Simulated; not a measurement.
# Lu₅Si₃ seen along its three axes

Lu₅Si₃ (space group P6₃/mcm, No. 193), a = 8.186 Å and c = 6.133 Å. This is the relaxed structure, by r²SCAN.

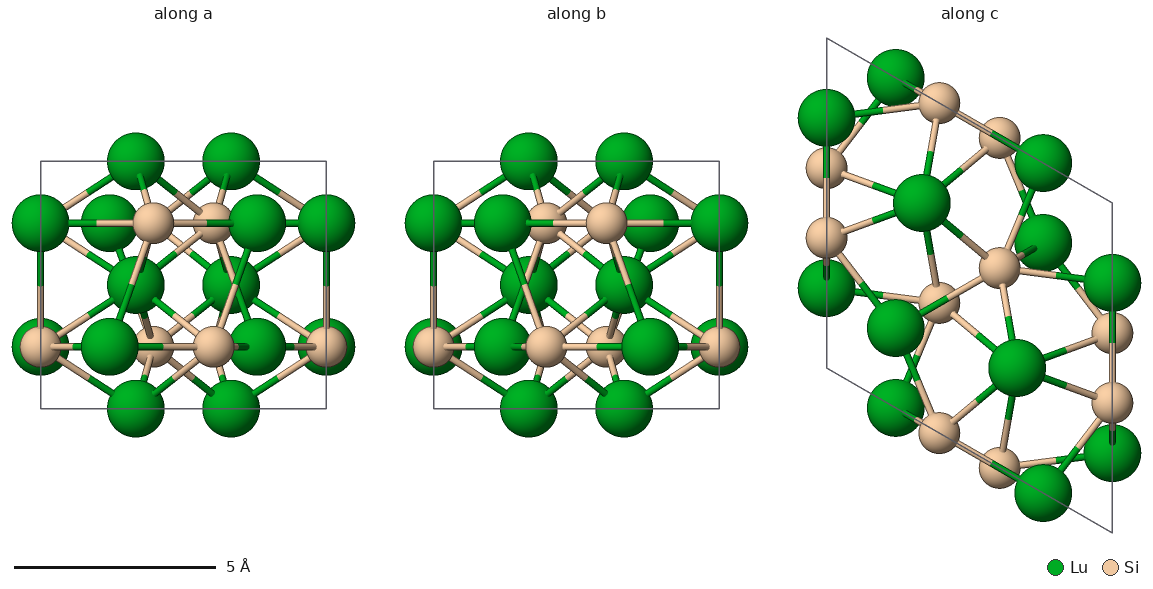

Down c the outline of the cell is a rhombus with angles of 60° and 120°, 8.19 Å on a side. The other two views show the cell's height c = 6.13 Å.

Atoms that lie behind one another merge in such a view: the 26 balls drawn show at 18 places down a, 18 places down b and 22 places down c.

The structure is taken as given: this run doesn't tell whether it is the form that the compound takes at room conditions.

The run (cell relaxation, r2SCAN, Lu5Si3, 16 atoms, k-mesh 6×6×7, cutoff 500 eV) took 4.3 min on 4 threads of Arm Neoverse V2, shared host.
